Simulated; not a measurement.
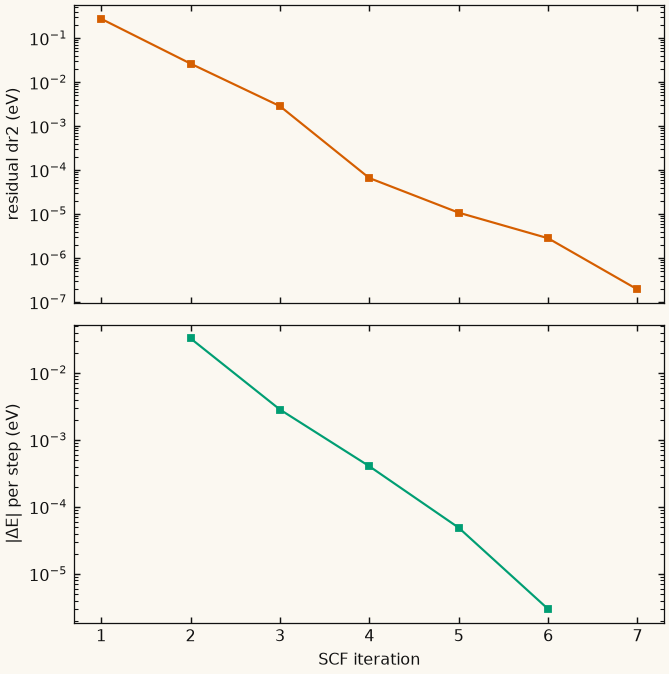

The plot shows the SCF iterations of a calculation: density residual dr2, step-to-step change of the Harris–Foulkes energy. Energy differences below 3 × 10⁻⁶ eV aren't drawn. The starting density is a sum of atomic densities corrected by a trained network.

AlNi₂ (6 atoms in the cell), run with an electronic-structure code.

```
crystal:
  lattice:
    - [3.9748989536, 0.0, 0.0]
    - [-1.9874494768, 3.4423634713, 0.0]
    - [0.0, 0.0, 4.9060444288]
  atoms:
    - { symbol: Al, position: [0.3333333333, 0.6666666667, 0.1779901661] }
    - { symbol: Al, position: [0.6666666667, 0.3333333333, 0.8220098339] }
    - { symbol: Ni, position: [0.3333333333, 0.6666666667, 0.6671542467] }
    - { symbol: Ni, position: [0.6666666667, 0.3333333333, 0.3328457533] }
    - { symbol: Ni, position: [0.0, 0.0, 0.5] }
    - { symbol: Ni, position: [0.0, 0.0, 0.0] }
basis:
  ecutwfc: 420
kpoints:
  mp_grid: { grid: [12, 12, 10], shift: [0.5, 0.5, 0.5] }
hamiltonian:
  xc: pbesol
scf:
  occupations: { method: gaussian, width: 0.15 }
output:
  forces: true
  eigenvalues: true
  stress: true
```

Command:
```bash
dft run input.yaml --threads 2 --pin off --max-ram 5120MiB --backend cpu --events-out ev --progress --plain --runs-dir out
```

> Did the calculation converge?

It was still iterating, at step 7, when the time limit ended it. The residual is still falling at the last step (down to 1.9 × 10⁻⁷).

> What is the residual at the start and at the end?

It starts near 0.3 and ends near 2 × 10⁻⁷ eV.

Cost: the run behind this (6 atoms in its input) was stopped at its time limit after 64 s of wall time on 2 threads of Intel Xeon at 2.5 GHz (Skylake/Cascade Lake), with a peak memory of 1 GiB. The host was shared with other jobs. The program was a development build.
